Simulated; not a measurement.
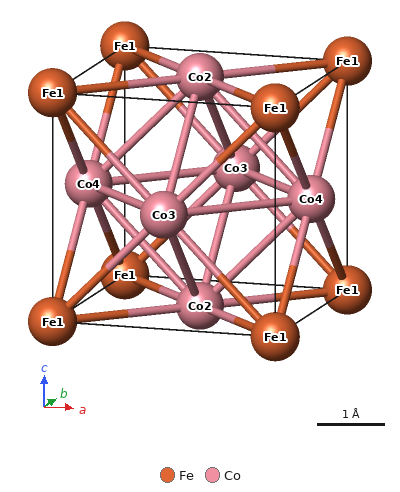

*The input geometry (ball-and-stick view of the cell of the calculation, seen slightly off an axis; atoms are numbered from 1 in the order of the input). An atom can appear more than once, as a periodic image.*

**Single-point calculation, with input and output: FeCo₃**

The run: single-point calculation of FeCo₃ (Pm-3m, 4 atoms in the cell). Method and program: DFT PBEsol, scalar-relativistic, plane waves, PAW, spin-polarised.

The structure derives from a Materials Project entry. Figures and captions count atoms from 1; the log counts them from 0 in places.

### The input
```yaml
crystal:
  lattice:
    - [3.53570262, 0.0, 0.0]
    - [0.0, 3.53570262, 0.0]
    - [0.0, 0.0, 3.53570262]
  atoms:
    - { symbol: Fe, position: [0.0, 0.0, 0.0], spin: 4.0 }
    - { symbol: Co, position: [0.5, 0.5, 0.0], spin: 3.0 }
    - { symbol: Co, position: [0.5, 0.0, 0.5], spin: 3.0 }
    - { symbol: Co, position: [0.0, 0.5, 0.5], spin: 3.0 }
basis:
  ecutwfc: 420
kpoints:
  mp_grid: { grid: [6, 6, 6] }
hamiltonian:
  xc: pbesol
scf:
  occupations: { method: gaussian, width: 0.1 }
  lower_state_search: "off"
output:
  forces: true
  stress: true
  eigenvalues: true
  populations: true
magnetization:
  spin_polarized: true
```

Hardware: 2 threads of Intel Xeon @ 2.50GHz (Skylake/Cascade Lake), 32 GiB of memory available, shared host.

Run as:
```bash
dft run input.yaml --threads 2 --pin off --max-ram 5120MiB --backend cpu --events-out ev --progress --plain --runs-dir out
```

### Log
```
Engine: dft, x86_64-unknown-linux-gnu
Pseudopotentials: kind: paw
Pseudopotential: Fe, paw, valence charge 16, recommended cutoff 420 eV (normal), Fe.paw
Pseudopotential: Co, paw, valence charge 17, recommended cutoff 420 eV (normal), Co.paw
Functional definition: PBEsol
  exchange = pbesol_x
  correlation = pbesol_c
Crystal: 4 atoms, lattice volume = 44.201 Å³
Basis set: ecut = 420 eV, 847 PW (Γ), exchange–correlation on 48×48×48 points (8 copies of the dense FFT grid, shifted against one another)
Bands: 48, of which v1, the nominal top of the filled ones, is band 34 counted from 1 (33 counted from 0)
Symmetry: 48 space group operations
Space group: Pm-3m (ITA 221), of the structure as read, at distance tolerance 3.5e-5 Å
Magnetic group: BNS 221.92 (UNI 1594), of the structure as read, at distance tolerance 3.5e-5 Å
k-points: 20 of 216
Non-local potential: Fe, projectors of the file, l = 0: 3, l = 1: 2, l = 2: 3, l = 3: 1
Non-local potential: Co, projectors of the file, l = 0: 3, l = 1: 2, l = 2: 3, l = 3: 1
PAW form: soft (Blöchl's): semilocal exchange-correlation on the pseudo side does not see the compensation charge
PAW frozen core: Fe, regenerated for the run's functional, and the local potential with it (the file was generated under x = pbe(κ = 0.804, μ = 0.2195149727645171), c = pbe(β = 0.06672455060314922))
PAW frozen core: Co, regenerated for the run's functional, and the local potential with it (the file was generated under x = pbe(κ = 0.804, μ = 0.2195149727645171), c = pbe(β = 0.06672455060314922))
PAW one-centre angular grid: Fe, 590 points (default); XC on 64 Gauss nodes
PAW one-centre angular grid: Co, 590 points (default); XC on 64 Gauss nodes
Initial density: superposition of atomic densities (chi_scale 0.1, normalization cell)
Starting moments: Σ|m| = 13 μB on 4 of 4 sites
Initial wavefunctions: pseudopotential atomic-orbital guess
Functional: x = pbesol(κ = 0.804, μ = 0.12345679012345678), c = pbesol(β = 0.046)
iter 1 solved again at ethr=2.26e-3 eV; its pass at ethr=3.10e-3 eV (dr2=1.51e0 eV) is discarded
SCF iter   1: F=—  HF=-19726.857915 eV  |F-HF|=—  |Δ(HF+E_count)|=         —  Δρ=1.38e-1 (↑1.38e-1 ↓8.13e-2)  dr2=1.52e0  dr2_m=4.65e0  M=8.405 μB ∫|m|=8.726 μB  β_m=0.30  ethr=2.26e-3  ⟨swp⟩=1.1  Hψ=8782  notcnv=0
Mixer restart at iter 1: flushing history
preconditioner: auto → Kerker (q_TF=auto, 2.924 Å⁻¹)  [metal: Δε(μ)=0.014 eV  Ē_g=10.676 eV  σ=0.100 eV  W_gap=0.08  n_scr=18 (ndim 8)  ℏωp=33.0 eV  f_vac=0.000  D(μ)=3.59/eV (n_scr^D=32)]
spin=Collinear: Kerker preconditioning applied to the charge; magnetization (m = ρ↑ − ρ↓) channel mixes plain (no charge-response kernel on spin).
spin-set hold released at iteration 1 (the charge has settled, or the pull on large starting moments outlasts its swing): the magnetisation degrees of freedom join the quasi-Newton model from the next iteration; the mixer history was flushed
SCF iter   2: F=—  HF=-19727.122890 eV  |F-HF|=—  |Δ(HF+E_count)|=   2.65e-1  Δρ=8.82e-2 (↑8.82e-2 ↓6.50e-2)  dr2=2.53e-1  dr2_m=2.33e0  M=8.287 μB ∫|m|=8.648 μB  β_m=0.59  ethr=2.26e-3  ⟨swp⟩=2.0  Hψ=2533  notcnv=0
SCF iter   3: F=—  HF=-19728.184904 eV  |F-HF|=—  |Δ(HF+E_count)|=    1.06e0  Δρ=1.11e-1 (↑6.63e-2 ↓1.11e-1)  dr2=9.24e0  dr2_m=1.17e0  M=7.388 μB ∫|m|=7.832 μB  β_m=0.39  ethr=3.77e-4  ⟨swp⟩=2.9  Hψ=3813  notcnv=0  defer=174  recentre
SCF iter   4: F=—  HF=-19727.680701 eV  |F-HF|=—  |Δ(HF+E_count)|=   5.04e-1  Δρ=2.97e-2 (↑2.54e-2 ↓2.97e-2)  dr2=6.93e-1  dr2_m=1.21e-1  M=7.849 μB ∫|m|=8.318 μB  β_m=0.38  ethr=3.77e-4  ⟨swp⟩=3.1  Hψ=3662  notcnv=0  defer=217
SCF iter   5: F=—  HF=-19727.665649 eV  |F-HF|=—  |Δ(HF+E_count)|=   1.51e-2  Δρ=6.59e-3 (↑2.46e-3 ↓6.59e-3)  dr2=1.24e-2  dr2_m=5.24e-3  M=7.557 μB ∫|m|=8.062 μB  β_m=0.57  ethr=3.77e-4  ⟨swp⟩=2.1  Hψ=2601  notcnv=0  defer=219
SCF iter   6: F=—  HF=-19727.665727 eV  |F-HF|=—  |Δ(HF+E_count)|=   7.87e-5  Δρ=5.93e-3 (↑1.25e-3 ↓5.93e-3)  dr2=1.69e-2  dr2_m=2.62e-3  M=7.527 μB ∫|m|=8.019 μB  β_m=0.72  ethr=1.86e-5  ⟨swp⟩=1.3  Hψ=2037  notcnv=0  defer=219
SCF iter   7: F=—  HF=-19727.664121 eV  |F-HF|=—  |Δ(HF+E_count)|=   1.61e-3  Δρ=1.01e-3 (↑1.01e-3 ↓5.96e-4)  dr2=3.99e-4  dr2_m=2.99e-5  M=7.537 μB ∫|m|=8.019 μB  β_m=0.86  ethr=1.86e-5  ⟨swp⟩=1.9  Hψ=1958  notcnv=0  defer=219
SCF iter   8: F=—  HF=-19727.664302 eV  |F-HF|=—  |Δ(HF+E_count)|=   1.81e-4  Δρ=5.15e-4 (↑4.03e-4 ↓5.15e-4)  dr2=3.30e-4  dr2_m=3.71e-6  M=7.540 μB ∫|m|=8.019 μB  β_m=0.93  ethr=5.96e-7  ⟨swp⟩=2.0  Hψ=2347  notcnv=0  defer=219
SCF iter   9: F=—  HF=-19727.664281 eV  |F-HF|=—  |Δ(HF+E_count)|=   2.05e-5  Δρ=1.99e-4 (↑9.01e-5 ↓1.99e-4)  dr2=5.03e-6  dr2_m=8.39e-6  M=7.536 μB ∫|m|=8.015 μB  β_m=0.97  ethr=4.92e-7  ⟨swp⟩=1.0  Hψ=1693  notcnv=0  defer=219
SCF iter  10: F=—  HF=-19727.664289 eV  |F-HF|=—  |Δ(HF+E_count)|=   7.88e-6  Δρ=3.24e-4 (↑2.59e-5 ↓3.24e-4)  dr2=4.59e-5  dr2_m=1.03e-5  M=7.536 μB ∫|m|=8.014 μB  β_m=0.97  ethr=7.51e-9  ⟨swp⟩=1.9  Hψ=1979  notcnv=0  defer=219
SCF iter  11: F=—  HF=-19727.664287 eV  |F-HF|=—  |Δ(HF+E_count)|=   1.87e-6  Δρ=4.08e-5 (↑3.39e-5 ↓4.08e-5)  dr2=2.09e-6  dr2_m=2.09e-8  M=7.536 μB ∫|m|=8.015 μB  β_m=0.98  ethr=7.51e-9  ⟨swp⟩=2.1  Hψ=2284  notcnv=0  defer=219
SCF iter  12: F=—  HF=-19727.664287 eV  |F-HF|=—  |Δ(HF+E_count)|=   7.31e-8  Δρ=1.56e-5 (↑1.22e-5 ↓1.56e-5)  dr2=2.44e-7  dr2_m=2.96e-9  M=7.536 μB ∫|m|=8.014 μB  β_m=0.94  ethr=3.12e-9  ⟨swp⟩=1.0  Hψ=1693  notcnv=0  defer=219
SCF iter  13: F=-19727.664287 eV  HF=-19727.664287 eV  |F-HF|=3.29e-8  |Δ(HF+E_count)|=   1.72e-8  Δρ=7.09e-6 (↑2.84e-6 ↓7.09e-6)  dr2=3.61e-8  dr2_m=3.78e-9  M=7.536 μB ∫|m|=8.014 μB  ethr=1.49e-10  ⟨swp⟩=7.2  Hψ=6892  notcnv=0
SCF 1 converged in 13 iterations: F = -19727.664287 eV  dr2 = 3.61e-8
  greatest PAW one-centre occupation: 1.002 electrons in one spin orbital (limit 2), on the Fe atom at site 0 (counted from 0), in its partial waves of l = 1
```

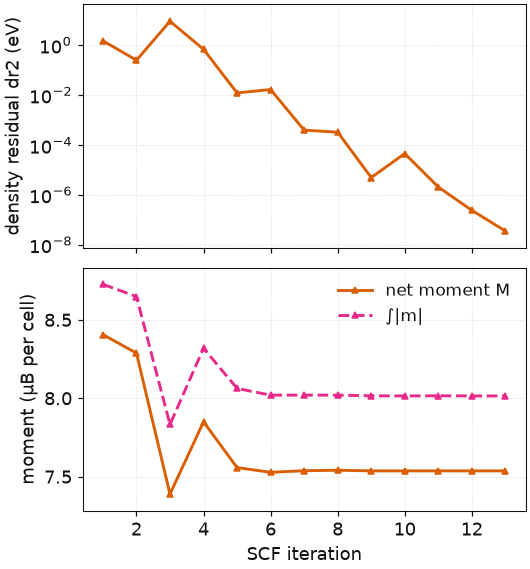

*Convergence of the self-consistent field: density residual dr2 and magnetic moment against the SCF iteration.*

The residual falls unevenly and jumps up by a factor of two or more 2 times on the way down. The net moment goes from 8.4 to 7.5 μB per cell.

```
SCF converged after 13 iterations
Magnetization: 7.5360 μB (37.2680 up, 29.7320 down)
Absolute magnetization: 8.0157 μB (∫|ρ↑−ρ↓|, with the PAW one-centre terms)
Spin contamination: 0.1121 ħ² per cell (⟨S²⟩ above its minimum at these occupations)
Per-site moments (μB) at R_I (Å): [(2.6300602664484165, 1.0312992107801802), (1.7025433904248695, 1.0312992107801802), (1.7025433904248697, 1.0312992107801802), (1.7025433904248681, 1.0312992107801802)]
Free energy (F): -19727.664287 eV
Harris-Foulkes:  -19727.664287 eV  (|F-HF|=3.29e-8)
Internal energy: -19727.638823 eV  (E = F + TS)
E sigma→0 (E₀):  -19727.651555 eV
Entropy (-TS):   -0.025465 eV (-6.366 meV/atom)
Fermi energy:    18.384244 eV
--- Per-component energies (eV) ---
  E_band       = -957.114829
  E_kinetic    = 1710.203115
  E_local      = -10613.126746  (includes V_loc(G=0)·N_el)
  E_nonlocal   = 1588.243985
  E_hartree    = 4440.153835
  E_xc         = -589.772593
  E_vxc        = -764.162878  (∫ρ·V_xc dr)
  E_paw        = -5783.038687  (= ΣΔE_a)
  E_vpaw       = -1758.581344  (= ΣTr[D̂ρ^β])
  E_aug_tail   = 0.000982  (compensation charges beyond the density's cutoff)
  E_ewald      = -10481.047173
  E_core_change = 0.744459  (= ΣΔE_core)
  E_smearing   = -0.025465  (= −TS)
  E_closure    = 0.000000  (closes the sum)
  Σ components = -19727.664287   (vs F -19727.664287, Δ=0.00e0)
--- Forces (eV/Å), atoms counted from 1 ---
  atom   1  Fe    -0.00000000     0.00000000     0.00000000
  atom   2  Co     0.00000000    -0.00000000     0.00000000
  atom   3  Co     0.00000000    -0.00000000    -0.00000000
  atom   4  Co     0.00000000     0.00000000    -0.00000000
  max |Σ_I F_I| component: 1.54e-28 eV/Å
--- Stress (GPa, compression-positive) ---
       -7.527152       0.000000       0.000000
        0.000000      -7.527152       0.000000
        0.000000       0.000000      -7.527152
  P = ⅓ Tr σ = -7.5272 GPa (-75.272 kbar)
--- Band table (eV; the first three rows and the last of 40) ---
  k-point 0 ↑: bands = ["-77.3396", "-77.2886", "-77.2886", "-69.6858", "-40.8282", "-40.8282", "-40.8282", "-40.6587", "-40.6587", "-40.6587", "-40.6153", "-40.6153", "-40.6153", "-35.8562", "-35.8562", "-35.8562", "9.3848", "13.0877", "13.0877", "13.2137", "13.8083", "13.8083", "13.8083", "15.7975", "15.7975", "15.7975", "16.8361", "16.8361", "17.5977", "17.6761", "17.6761", "17.9616", "17.9616", "17.9616", "18.1662", "18.1662", "18.1662", "20.8043", "20.8043", "20.8043", "27.8724", "27.8724", "27.9884", "32.7851", "32.7851", "32.7851", "33.1361", "33.1361"]
  k-point 1 ↑: bands = ["-77.3367", "-77.2915", "-77.2885", "-69.6858", "-40.8208", "-40.8208", "-40.8155", "-40.6610", "-40.6610", "-40.6593", "-40.6287", "-40.6199", "-40.6199", "-35.8583", "-35.8567", "-35.8567", "9.7487", "13.1745", "13.2802", "13.3820", "13.9295", "13.9504", "13.9504", "15.6502", "15.9122", "15.9122", "16.7028", "16.8875", "17.2711", "17.2711", "17.4412", "17.5020", "17.6007", "17.8689", "17.8689", "17.9619", "18.1664", "19.3009", "21.8718", "21.8718", "27.9408", "28.0017", "29.9589", "31.4054", "31.4054", "31.8440", "32.1866", "33.5383"]
  k-point 2 ↑: bands = ["-77.3288", "-77.2993", "-77.2884", "-69.6858", "-40.8041", "-40.8041", "-40.7822", "-40.6692", "-40.6692", "-40.6636", "-40.6604", "-40.6278", "-40.6278", "-35.8624", "-35.8575", "-35.8575", "10.7793", "13.1118", "13.7377", "13.8359", "14.2682", "14.3789", "14.3789", "15.2599", "16.0937", "16.0937", "16.2469", "16.2469", "16.3823", "17.0006", "17.0445", "17.0490", "17.1462", "17.3540", "17.3540", "17.4458", "17.9625", "18.1668", "23.9017", "23.9017", "28.1727", "28.1750", "28.8364", "28.8364", "30.3291", "30.6941", "33.8793", "35.1133"]
  k-point 19 ↓: bands = ["-75.2416", "-75.2416", "-75.2416", "-66.6389", "-38.8992", "-38.7806", "-38.7806", "-38.7806", "-38.6140", "-38.6140", "-38.5853", "-38.5853", "-38.5853", "-32.8847", "-32.8847", "-32.8847", "14.2354", "14.2354", "14.2354", "14.3360", "17.3646", "17.3646", "17.3646", "17.5232", "17.5232", "17.5232", "17.7043", "17.7043", "18.0240", "18.1695", "18.1695", "18.1695", "19.6499", "19.6499", "19.6499", "20.1080", "20.1080", "20.1080", "20.2320", "20.2320", "25.7255", "25.7255", "25.7255", "25.9993", "39.2788", "39.2788", "39.2788", "39.3394"]
--- Löwdin populations: 4 sites ---
  site symbol       q [e]    m [muB]
     0     Fe     15.7797     2.6841
     1     Co     16.7667     1.6975
     2     Co     16.7667     1.6975
     3     Co     16.7667     1.6975
  spilling = 0.013734 (of n_electrons = 67.000000)
```

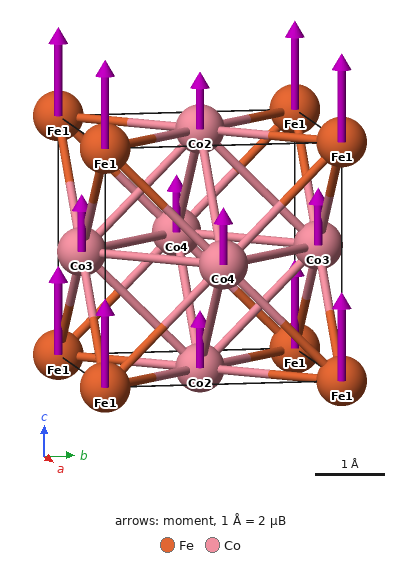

*Magnetic moments of the sites as pink arrows (ball-and-stick view of the cell of the calculation, seen slightly off an axis; atoms are numbered from 1 in the order of the input); small moments hardly show. The run is collinear, so the axis drawn is arbitrary.*

Site moments: Fe1 (2.63 μB); all 3 Co atoms (1.70 μB). They are counted near the atoms and needn't add up to the moment of the cell.

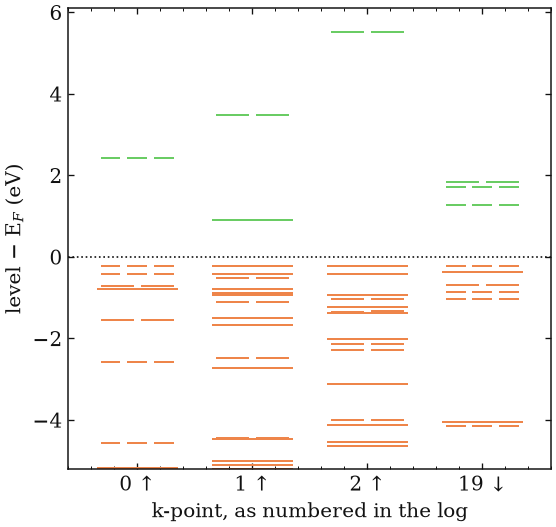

*Kohn–Sham levels near the Fermi level (dotted) at the few k-points that the log prints; levels within 0.02 eV of each other stand side by side.*

The system is metallic on the full mesh.

### Results in brief

| quantity | value |
| --- | --- |
| outcome | converged |
| space group (tolerance 0.01 Å) | Pm-3m (221) |
| electrons treated | 67 |
| free energy | −19727.6643 eV |
| Fermi energy | 18.384 eV |
| gap on the k-point mesh | none (metallic) |
| net moment of the cell | 7.54 μB |
| integrated absolute moment | 8.02 μB |
| pressure | −7.53 GPa |
| largest force (length of the vector) | under 0.001 eV/Å |
| wall time | 5.4 s (CPU time 9.6 s) |
| peak memory | 0.43 GiB |

The cell is under a tension of 7.5 GPa at this level, so it is not at its equilibrium volume.
